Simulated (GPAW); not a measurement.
# Bilayer T-ZrS2: surface electronic structure, part 2 of 2

Aim: the bands that angle-resolved photoemission would see on bilayer T-ZrS2, and the vacuum level.

GPAW 26.7.0; DFT, PBEsol, PAW datasets of GPAW, plane waves, scalar-relativistic.

So far, gap on the k-mesh (eV): step 2 (relaxing the atoms) 0.949.

## Step 3: Layer-resolved bands, DOS and potential

This is the main run. States are solved along the surface zone's path and weighed by where they lie along the normal, since photoemission sees the top layers.

Input file run.py:

```python
import json
import numpy as np
from ase import Atoms
from ase.parallel import paropen
from gpaw import GPAW, PW, FermiDirac, Mixer, MixerDif, setup_paths

setup_paths.insert(0, '.')
atoms = Atoms(['S', 'Zr', 'S', 'S', 'Zr', 'S'],
              cell=[[3.629999, 0.0, 0.0], [-1.815, 3.143671, 0.0], [0.0, 0.0, 23.76564]],
              scaled_positions=[[0.333333, 0.666667, 0.68394], [-0.0, -0.0, 0.623155], [0.666666, 0.333333, 0.562165], [0.333334, 0.666667, 0.437835], [0.0, 0.0, 0.376845], [0.666667, 0.333333, 0.31606]],
              pbc=(True, True, True))
params = dict(mode=PW(420),
              xc='PBEsol',
              kpts={'size': (12, 12, 1), 'gamma': True},
              occupations=FermiDirac(0.02),
              nbands=-9,
              maxiter=200,
              txt='gs.txt',
              mixer=Mixer(0.05, 8, 80))
atoms.calc = calc = GPAW(**params)
atoms.get_potential_energy()
ef = calc.get_fermi_level()
nk, ns = len(calc.get_ibz_k_points()), calc.get_number_of_spins()
out = dict(free=atoms.get_potential_energy(force_consistent=True), ef=ef, nel=calc.get_number_of_electrons(), cell=atoms.cell[:], frac=atoms.get_scaled_positions(wrap=False),
           eig=[[calc.get_eigenvalues(k, s) for k in range(nk)] for s in range(ns)], forces=atoms.get_forces(apply_constraint=False))
out['v'] = calc.get_electrostatic_potential().mean(axis=(0, 1))
out['site_potential'] = calc.get_atomic_electrostatic_potentials()
dos = calc.dos(shift_fermi_level=False)
e = ef + np.arange(-30, 12, 0.05)
out['e'], out['dos'] = e - ef, dos.raw_dos(e, width=0.12)
kpts = [[0.333333, 0.333333, 0.0], [0.316667, 0.316667, 0.0], [0.3, 0.3, 0.0], [0.283333, 0.283333, 0.0], ..., [0.35, 0.3, 0.0]]  # list cut here
bands = calc.fixed_density(kpts=kpts, symmetry='off', txt='bands.txt', convergence={'bands': -2})
out['band_e'] = [[bands.get_eigenvalues(k, s) for k in range(len(kpts))] for s in range(ns)]
bands.write('bands.gpw', mode='all')
with paropen('out.json', 'w') as f:
    json.dump(out, f, default=lambda a: a.tolist())
```

Command:

```
$ gpaw-setup -f PBEsol S > setup.log
$ gpaw-setup -f PBEsol Zr > setup.log
$ OMP_NUM_THREADS=1 mpirun -n 4 gpaw python run.py > run.log
```

Numbers of over 12 decimals in the logs are rounded to 6 here.

Output:

```text
__  _  _
 | _ |_)|_||  |
 |__||  | ||/\| - 26.7.0

units:  Angstrom and eV
cores:  4
OpenMP: True

Versions:

Paths:

Git-hashes:

OMP_NUM_THREADS: 1

Environment variables:
  GPAW_CPUPY:          False
  GPAW_DEBUG:          False
  GPAW_MPI_BACKEND:    cgpaw
  GPAW_MPI_OPTIONS:    None
  GPAW_NO_C_EXTENSION: False
  GPAW_NO_GPU_MPI:     False
  GPAW_TRACE:          False
  GPAW_USE_GPUS:       False

Input parameters:
  mode=PW(ecut=420.0),
  kpts=MonkhorstPack(size=(12, 12, 1), gamma=True),
  maxiter=200,
  mixer=Pulay(name='pulay', nmaxold=8, beta=0.05, weight=80, sigma=0.015, g_ss=None),
  nbands=-9,
  occupations=Occupations(name='fermi-dirac', width=0.02, fixmagmom=False),
  xc=XC(name='PBEsol')

Diagonalizing LCAO Hamiltonian
Converting LCAO to pw mode

         S

       Zr
            S

         S

       Zr
            S

Atoms  # Å, Bohr magnetons
|   | symbol |         x |        y |         z |    initial magnetic moments |
|---|--------|-----------|----------|-----------|-----------------------------|
| 0 |      S | -0.000002 | 2.095782 | 16.254272 | ( 0.0000,  0.0000,  0.0000) |
| 1 |     Zr |  0.000000 | 0.000000 | 14.809677 | ( 0.0000,  0.0000,  0.0000) |
| 2 |      S |  1.814998 | 1.047889 | 13.360211 | ( 0.0000,  0.0000,  0.0000) |
| 3 |      S |  0.000001 | 2.095782 | 10.405429 | ( 0.0000,  0.0000,  0.0000) |
| 4 |     Zr |  0.000000 | 0.000000 |  8.955963 | ( 0.0000,  0.0000,  0.0000) |
| 5 |      S |  1.815001 | 1.047889 |  7.511368 | ( 0.0000,  0.0000,  0.0000) |

Unit cell  # Å
| periodic |         x |        y |         z |   lengths |     angles |
|----------|-----------|----------|-----------|-----------|------------|
|      yes |  3.629999 | 0.000000 |  0.000000 |  3.629999 |  90.000000 |
|      yes | -1.815000 | 3.143671 |  0.000000 |  3.629999 |  90.000000 |
|      yes |  0.000000 | 0.000000 | 23.765640 | 23.765640 | 120.000010 |

Number of symmetries: 2
Symmetry operations  # r_c * U_cc + t_c -> r_c
|   | kind |            matrix            |
|---|------|------------------------------|
| 0 |  E   |  1, 0, 0,  0, 1, 0,  0, 0, 1 |
| 1 |  i   | -1, 0, 0,  0,-1, 0,  0, 0,-1 |

BZ-sampling:
  Number of BZ points: 144
  Number of IBZ points: 74

  Monkhorst-Pack size: [12, 12, 1]
  Monkhorst-Pack shift: [0.041667, 0.041667, 0.0]

K-points  # in reciprocal-cell coordinates
|     |                                coordinates |     weight |
|-----|--------------------------------------------|------------|
|   0 | ( -0.00000000,  -0.00000000,   0.00000000) | 0.00694444 |
|   1 | ( -0.00000000,   0.08333333,   0.00000000) | 0.01388889 |
|   2 | ( -0.00000000,   0.16666667,   0.00000000) | 0.01388889 |
|   3 | ( -0.00000000,   0.25000000,   0.00000000) | 0.01388889 |
|   4 | ( -0.00000000,   0.33333333,   0.00000000) | 0.01388889 |
|   5 | ( -0.00000000,   0.41666667,   0.00000000) | 0.01388889 |
|   6 | ( -0.00000000,   0.50000000,   0.00000000) | 0.00694444 |
|   7 | (  0.08333333,  -0.41666667,   0.00000000) | 0.01388889 |
|   8 | (  0.08333333,  -0.33333333,   0.00000000) | 0.01388889 |
|   9 | (  0.08333333,  -0.25000000,   0.00000000) | 0.01388889 |
| ... |                                            |            |
|  73 | (  0.50000000,   0.50000000,   0.00000000) | 0.00694444 |

Plane wave coefficients: 5358
Cutoff: 420.0 eV

Spin-components: 1 (collinear spins)
Bands:           33
Projectors:      32
Spin-degeneracy: 2
Datatype:        complex128

  Storage: CPU
  Wave functions: 203_760_480 bytes (50_940_120 per core)
  Projectors: 160_538_560 bytes (40_134_640 per core)

Parallelization:
  kpt:    4
  domain: 1
  band:   1

Density:
  Valence electrons: 48.0
  Components: 1
  Grid points: [ 18  18 120]
  Charge: 0.0  # |e|

Potential:
  Grid points: [ 18  18 120]

species:
  S:
    name:    Sulfur
    Z:       16.0
    valence: 6
    core:    10
    charge:  0.0  # [|e|]
    compensation charges:
      type: gauss
      rc: 0.24  # [Å]
      lmax: 2
    cutoffs:
      filter: 1.77  # [Å]
      core: 1.66  # [Å]
    projectors
    | kind |    occ | energy [eV] | rcut [Å] |
    |------|--------|-------------|----------|
    |   3s |  2.000 |     -17.192 |    0.974 |
    |   3p |  4.000 |      -6.978 |    0.979 |
    |    s |        |      10.020 |    0.974 |
    |    p |        |      20.234 |    0.979 |
    |    d |        |       0.000 |    0.900 |

    Using partial waves for S as LCAO basis

  Zr:
    name:    Zirconium
    Z:       40.0
    valence: 12
    core:    28
    charge:  0.0  # [|e|]
    compensation charges:
      type: gauss
      rc: 0.40  # [Å]
      lmax: 2
    cutoffs:
      filter: 2.39  # [Å]
      core: 1.59  # [Å]
    projectors
    | kind |    occ | energy [eV] | rcut [Å] |
    |------|--------|-------------|----------|
    |   4s |  2.000 |     -54.429 |    1.323 |
    |   5s |  2.000 |      -4.463 |    1.323 |
    |   4p |  6.000 |     -32.434 |    1.334 |
    |   5p |  0.000 |      -1.454 |    1.334 |
    |   4d |  2.000 |      -3.613 |    1.244 |
    |    d |        |      23.598 |    1.244 |

    Using partial waves for Zr as LCAO basis

Reference energy: -239036.499080  # eV

eigensolver:
  PPCG
  Converge bands: occupied
  niter=2

density mixing:
  Pulay-Mixer
  Linear mixing parameters: 0.05
  Old densities: 8
  Fourier metric: weight=80, sigma=0.015

occupation numbers:
  Fermi-Dirac:
    width: 0.0200  # eV

poisson solver:
  ecut: 3360.0  # eV

xc functional:
  name: PBEsol with 2 nearest neighbor stencil

Initialization done in: 6.162 s

convergence criteria:
- Maximum [total energy] change in last 3 cyles: 0.0005 eV / valence electron
- Maximum integral of absolute [dens]ity change: 0.0001 electrons / valence electron
- Maximum integral of absolute [eigenst]ate change: 4e-08 eV^2 / valence electron
maximum number of iterations: 200

SCF iterations
|iter     |     time |      energy | eigst |  dens |
|---------|----------|-------------|-------|-------|
|iter:   1|       0s |  -44.015841 | +0.34 |       |
|iter:   2|       6s |  -43.778531 | -1.29 | -1.05 |
|iter:   3|      12s |  -42.843465 | -1.18 | -1.10 |
|iter:   4|      18s |  -42.708252 | -1.76 | -1.36 |
|iter:   5|      24s |  -42.676998 | -1.56 | -1.50 |
|iter:   6|      30s |  -42.706773 | -2.09 | -1.70 |
|iter:   7|      36s |  -42.672518 | -2.42 | -1.81 |
|iter:   8|      42s |  -42.672366 | -3.48 | -2.52 |
|iter:   9|      48s |  -42.671549c| -4.15 | -2.70 |
|iter:  10|      55s |  -42.671431c| -4.62 | -2.94 |
|iter:  11|      61s |  -42.671413c| -5.52 | -3.38 |
|iter:  12|      67s |  -42.671419c| -6.09 | -3.74 |
|iter:  13|      73s |  -42.671414c| -6.53 | -3.84 |
|iter:  14|      79s |  -42.671414c| -7.66c| -4.16c|

Converged in 14 steps
SCF loop duration: 85.361 s (6.097 s/step)
Energy contributions relative to reference atoms: (reference = -239036.499080)

Energy contributions:
  Kinetic:          37.677023
  Coulomb:         -43.962280
  Zero:              0.551840
  External:          0.000000
  Xc:              -36.937998
  Entropy:          -0.000000
  Spinorbit:         0.000000
  ----------------------------
  Free energy:     -42.671414
  Extrapolated:    -42.671414

dipole moment: (-13.263854, -22.973673, 0.000014)  # |e|*Ang

Fermi level: -0.167
Eigenvalues  # (at kpt = [-0.000, -0.000, 0.000])
| band index |      eig [eV] | occ [0-2] |
|------------|---------------|-----------|
|          0 |       -49.414 |     2.000 |
|        ... |               |           |
|         16 |        -3.405 |     2.000 |
|         17 |        -3.405 |     2.000 |
|         18 |        -2.058 |     2.000 |
|         19 |        -1.106 |     2.000 |
|         20 |        -0.770 |     2.000 |
|         21 |        -0.770 |     2.000 |
|         22 |        -0.694 |     2.000 |
|         23 |        -0.694 |     2.000 |
|         24 |         0.891 |     0.000 |
|         25 |         0.891 |     0.000 |
|         26 |         0.911 |     0.000 |
|         27 |         0.911 |     0.000 |
|         28 |         1.764 |     0.000 |
|         29 |         1.995 |     0.000 |
|         30 |         4.467 |     0.000 |
|         31 |         4.467 |     0.000 |
|         32 |         4.681 |     0.000 |

Gap: 0.958 eV
Transition (v -> c):
  (s=0, k=0, n=23, [-0.00, -0.00, 0.00]) -> (s=0, k=73, n=24, [0.50, 0.50, 0.00])
Direct/indirect transitions are different
Direct gap: 1.585 eV
Transition at: (s=0, k=0, n=23, [-0.00, -0.00, 0.00])

Forces  # eV/Ang
|        x |        y |        z |
|----------|----------|----------|
|  0.00000 |  0.00001 |  0.04560 |  # S    0
| -0.00001 | -0.00000 | -0.01515 |  # Zr   1
|  0.00000 | -0.00001 | -0.01796 |  # S    2
| -0.00000 |  0.00001 |  0.01796 |  # S    3
|  0.00001 |  0.00000 |  0.01515 |  # Zr   4
| -0.00000 | -0.00001 | -0.04560 |  # S    5

Force computation time: 0.551  # s

timing:  # [seconds]
  Total:  223.277  # ━━━━━━━━━━━━━━━━━━━━━━━━━━━━━━━━━━━━━━━━━━━━━━━━━━━━━━━━
  Init:     5.613  # ━╸
  SCF:     85.361  # ━━━━━━━━━━━━━━━━━━━━━╸
  Forces:   0.551  #

Max RSS: 390.180  # MiB
```

Run time: 3.8 min. Hardware: 4 MPI ranks of Intel Xeon Platinum 8259CL at 2.50GHz (Skylake/Cascade Lake), shared host; 15 min of CPU time.

This step gave:

* free energy: -42.67 eV
* Fermi energy: -0.1665 eV
* gap on the k-mesh: 0.9577 eV
* ionisation potential, upper face: 6.358 eV
* upper vacuum level less the lowest empty level (Kohn–Sham affinity): 5.400 eV
* ionisation potential, lower face: 6.358 eV

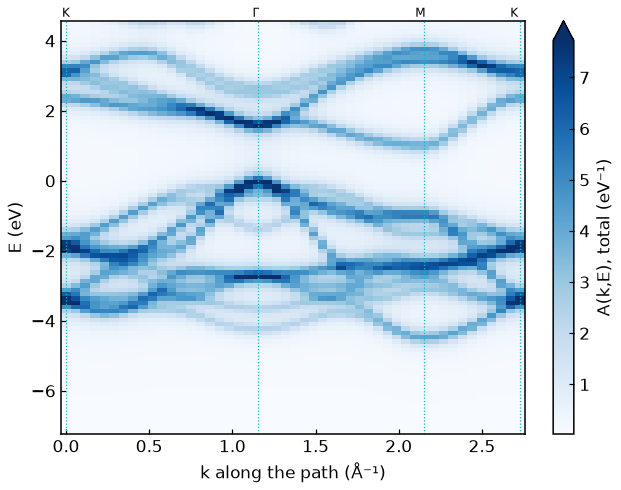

A(k,E), total over k along the path and E. Zero: valence-band maximum.

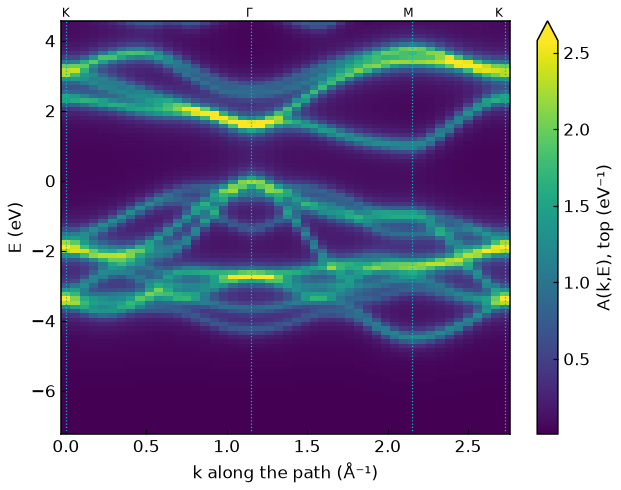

A(k,E), top over k along the path and E. Zero: valence-band maximum.

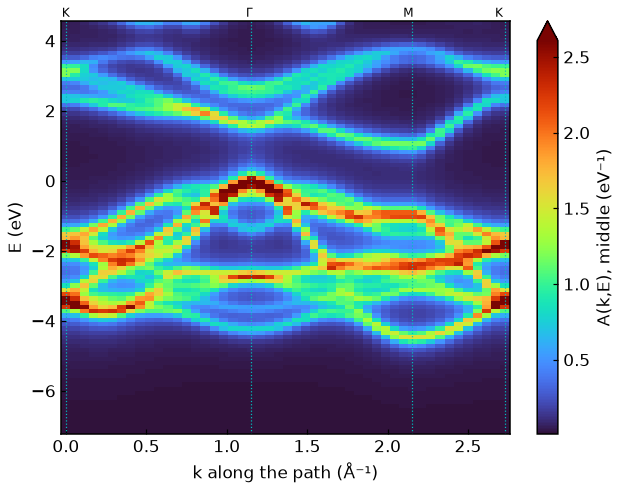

A(k,E), middle over k along the path and E. Zero: valence-band maximum.

Peaks of A(k,E) at the labelled points: for each region the eleven nearest the zero at most, each over 6 % of that point's highest, and the highest may be left out; weight and spread sum the levels within three half widths or 0.3 eV, so near peaks share levels. Peaks of the spectral function, the first 40 of 60 rows:

| point | weight on | E (eV) | A (1/eV) | weight near the peak | rms spread of levels (eV) |
| --- | --- | --- | --- | --- | --- |
| K | total | -3.39 | 9.875 | 6 | 0.114 |
| K | total | -1.85 | 9.066 | 6 | 0.158 |
| K | total | 2.35 | 4.424 | 2 | 0.029 |
| K | total | 3.07 | 6.18 | 4 | 0.099 |
| K | total | 3.19 | 6.138 | 4 | 0.099 |
| K | top | -3.37 | 2.956 | 1.699 | 0.105 |
| K | top | -1.87 | 2.807 | 1.817 | 0.147 |
| K | top | 2.37 | 1.675 | 0.758 | 0.029 |
| K | top | 3.07 | 2.327 | 1.509 | 0.099 |
| K | top | 3.19 | 2.318 | 1.509 | 0.099 |
| K | middle | -3.45 | 3.823 | 2.333 | 0.121 |
| K | middle | -1.85 | 3.109 | 2.142 | 0.171 |
| K | middle | 2.35 | 0.805 | 0.359 | 0.029 |
| K | middle | 3.07 | 1.225 | 0.785 | 0.099 |
| Γ | total | -4.23 | 2.352 | 1 | 0 |
| Γ | total | -3.65 | 2.502 | 1 | 0 |
| Γ | total | -2.71 | 8.561 | 4 | 0.011 |
| Γ | total | -1.37 | 2.419 | 1 | 0 |
| Γ | total | -0.03 | 8.404 | 5 | 0.153 |
| Γ | total | 1.59 | 8.639 | 4 | 0.01 |
| Γ | total | 2.49 | 3.087 | 2 | 0.116 |
| Γ | total | 2.67 | 3.011 | 2 | 0.116 |
| Γ | top | -4.23 | 0.726 | 0.303 | 0 |
| Γ | top | -3.65 | 0.928 | 0.38 | 0 |
| Γ | top | -2.71 | 2.841 | 1.328 | 0.011 |
| Γ | top | -1.37 | 0.763 | 0.317 | 0 |
| Γ | top | -0.03 | 2.216 | 1.338 | 0.158 |
| Γ | top | 1.59 | 3.243 | 1.51 | 0.01 |
| Γ | top | 2.47 | 0.941 | 0.576 | 0.115 |
| Γ | middle | -4.25 | 0.79 | 0.345 | 0 |
| Γ | middle | -3.65 | 0.572 | 0.214 | 0 |
| Γ | middle | -2.71 | 2.418 | 1.129 | 0.011 |
| Γ | middle | -1.37 | 0.774 | 0.317 | 0 |
| Γ | middle | -0.03 | 3.694 | 2.135 | 0.142 |
| Γ | middle | 1.59 | 1.469 | 0.659 | 0.01 |
| Γ | middle | 2.67 | 1.137 | 0.738 | 0.115 |
| M | total | -4.47 | 4.181 | 2 | 0.031 |
| M | total | -3.09 | 3.047 | 2 | 0.164 |
| M | total | -2.45 | 7.099 | 5 | 0.165 |
| M | total | -1.51 | 2.897 | 1 | 0 |

The planar mean, electrostatic potential oscillates, so the rows of the table below give means over windows of 1 Å about each position, cut where the curve ends. Its maxima inside the range that stand out by 2 % of the span (Å: eV): 8.1: -5.60, 9.8: -5.56, 11.9: 5.71, 14.0: -5.56, 15.6: -5.60. Its minima: 7.5: -13.3, 8.9: -16.8, 10.4: -13.2, 13.4: -13.2, 14.9: -16.8, 16.2: -13.3.

From the valence-band maximum. Planar mean, electrostatic potential against z; means over each step:

| z (Å) | planar mean, electrostatic potential (eV) |
| --- | --- |
| 0 | 6.36 |
| 1 | 6.36 |
| 2 | 6.36 |
| 3 | 6.36 |
| 4 | 6.36 |
| 5 | 6.34 |
| 6 | 5.86 |
| 7 | -2.60 |
| 8 | -8.50 |
| 9 | -13.7 |
| 10 | -8.75 |
| 11 | -1.15 |
| 12 | 5.24 |
| 13 | -5.17 |
| 14 | -8.25 |
| 15 | -13.0 |
| 16 | -9.24 |
| 17 | 1.19 |
| 18 | 6.13 |
| 19 | 6.35 |
| 20 | 6.36 |
| 21 | 6.36 |
| 22 | 6.36 |
| 23 | 6.36 |

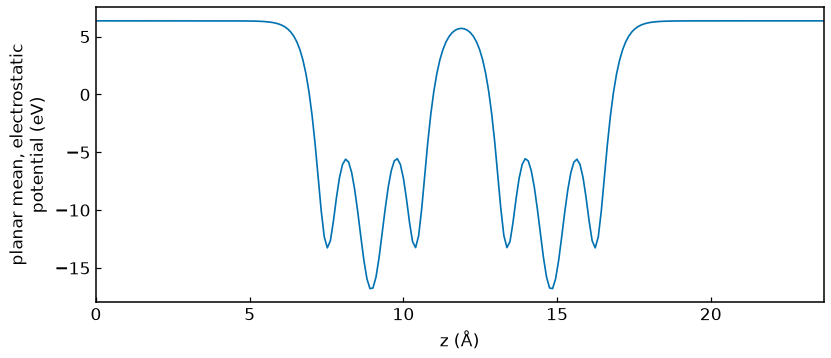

Planar mean, electrostatic potential against z.

The DOS has structure finer than the step of the table below, so its rows give means over 1 eV, whole bins alone (the curve runs from -13.9 to 4.23 eV). Peaks (eV: height): -11.4: 12.3, -3.8: 5.78, -3.3: 9.08, -2.5: 12.1, -1.2: 7.31, 1.8: 5.28, 3.6: 8.64.

The DOS by E, zero at the valence-band maximum; means over each step:

| E (eV) | DOS (states/eV/cell) |
| --- | --- |
| -13 | 0.129 |
| -12 | 3.60 |
| -11 | 4.27 |
| -10 | 0 |
| -9 | 0 |
| -8 | 0 |
| -7 | 0 |
| -6 | 0 |
| -5 | 0.0616 |
| -4 | 3.54 |
| -3 | 7.03 |
| -2 | 6.79 |
| -1 | 5.59 |
| 0 | 0.985 |
| 1 | 1.32 |
| 2 | 3.71 |
| 3 | 4.92 |

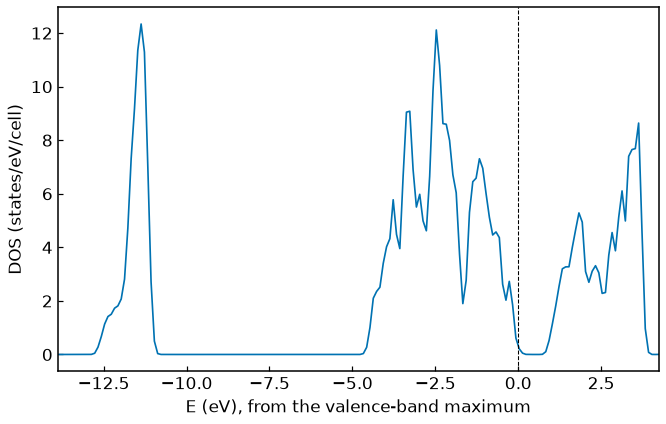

DOS, plotted against E.

Electrostatic potential energy averaged over the atom's compensation charge by atom:

| atom | electrostatic potential energy averaged over the atom's compensation charge (eV) |
| --- | --- |
| S1 | -187 |
| Zr2 | -99 |
| S3 | -187 |
| S4 | -187 |
| Zr5 | -99 |
| S6 | -187 |

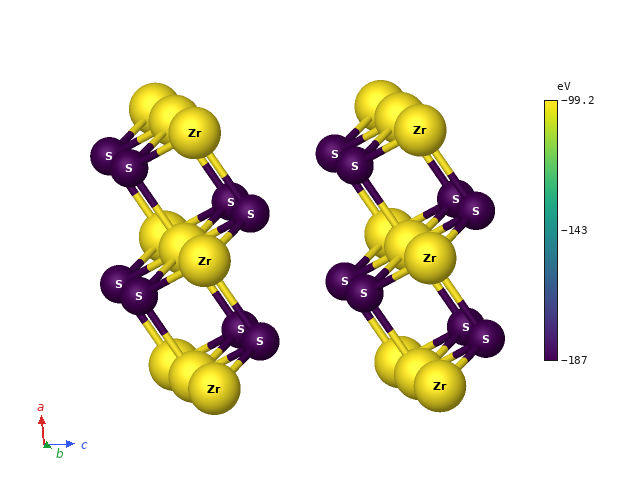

Atoms coloured by electrostatic potential energy averaged over the atom's compensation charge. 2×2×1 cells are drawn. Some periodic images of atoms are drawn too.

States with weight above 0.08 nearest the zero at K of the zone, within the window kept, -4.5 to 4.6 eV (levels that the program groups as degenerate share a row):

| E (eV) | weight, total | weight, top | weight, middle |
| --- | --- | --- | --- |
| -3.36 | 1.00 | 0.23 | 0.50 |
| -3.15 | 1.00 | 0.30 | 0.36 |
| -1.98 | 2.00 | 0.68 | 0.56 |
| -1.83 | 2.00 | 0.61 | 0.69 |
| -1.82 | 1.00 | 0.30 | 0.39 |
| -1.51 | 1.00 | 0.23 | 0.51 |
| 2.33 | 1.00 | 0.38 | 0.18 |
| 2.38 | 1.00 | 0.38 | 0.17 |
| 3.03 | 2.00 | 0.75 | 0.40 |
| 3.23 | 2.00 | 0.76 | 0.38 |

States with weight above 0.08 nearest the zero at Γ of the zone, within the window kept, -4.5 to 4.6 eV (levels that the program groups as degenerate share a row):

| E (eV) | weight, total | weight, top | weight, middle |
| --- | --- | --- | --- |
| -2.73 | 2.00 | 0.66 | 0.58 |
| -2.71 | 2.00 | 0.67 | 0.55 |
| -1.36 | 1.00 | 0.32 | 0.32 |
| -0.41 | 1.00 | 0.29 | 0.35 |
| -0.08 | 2.00 | 0.52 | 0.90 |
| 0.00 | 2.00 | 0.52 | 0.89 |
| 1.58 | 2.00 | 0.75 | 0.33 |
| 1.60 | 2.00 | 0.76 | 0.33 |
| 2.46 | 1.00 | 0.31 | 0.33 |
| 2.69 | 1.00 | 0.27 | 0.41 |

States with weight above 0.08 nearest the zero at M of the zone, within the window kept, -4.5 to 4.6 eV (levels that the program groups as degenerate share a row):

| E (eV) | weight, total | weight, top | weight, middle |
| --- | --- | --- | --- |
| -2.56 | 1.00 | 0.27 | 0.40 |
| -2.47 | 1.00 | 0.31 | 0.33 |
| -2.41 | 1.00 | 0.41 | 0.16 |
| -2.29 | 1.00 | 0.18 | 0.57 |
| -1.52 | 1.00 | 0.33 | 0.30 |
| -1.06 | 1.00 | 0.28 | 0.40 |
| -0.96 | 1.00 | 0.29 | 0.37 |
| -0.91 | 1.00 | 0.26 | 0.44 |
| 0.96 | 1.00 | 0.34 | 0.25 |
| 1.07 | 1.00 | 0.29 | 0.36 |

The largest force component on a free atom is 0.046 eV/Å, a little over the usual target of 0.03 eV/Å.

## Step 4: Outcome

| Quantity | Value |
| --- | --- |
| ionisation potential | 6.36 eV |
| electron affinity (Kohn–Sham) | 5.40 eV |

What this shows: The valence top of bilayer T-ZrS2 lies 6.36 eV below the vacuum and the lowest empty level 5.40 eV. The gap on the path is indirect, from Γ to M. The in-plane lattice is the parent's, not this functional's own, and band edges are sensitive to such strain. The affinity uses the Kohn–Sham gap, which is too small, so the true affinity is lower and the true ionisation potential usually higher.

[Logs are printed without paths, hosts, clocks, repeated set-up lines and the standing remarks that a program may print on its own settings, such as how far it seeks lower states.]

[Hosts, paths, dates, database ids (printed as entryN), source tags and the programs' standing remarks are cut or masked in the printed files.]

[Maps of the electrostatic potential energy from the unnamed code leave out the sawtooth potential of an applied field or a dipole correction, so their vacuum need not be flat; work functions include it.]
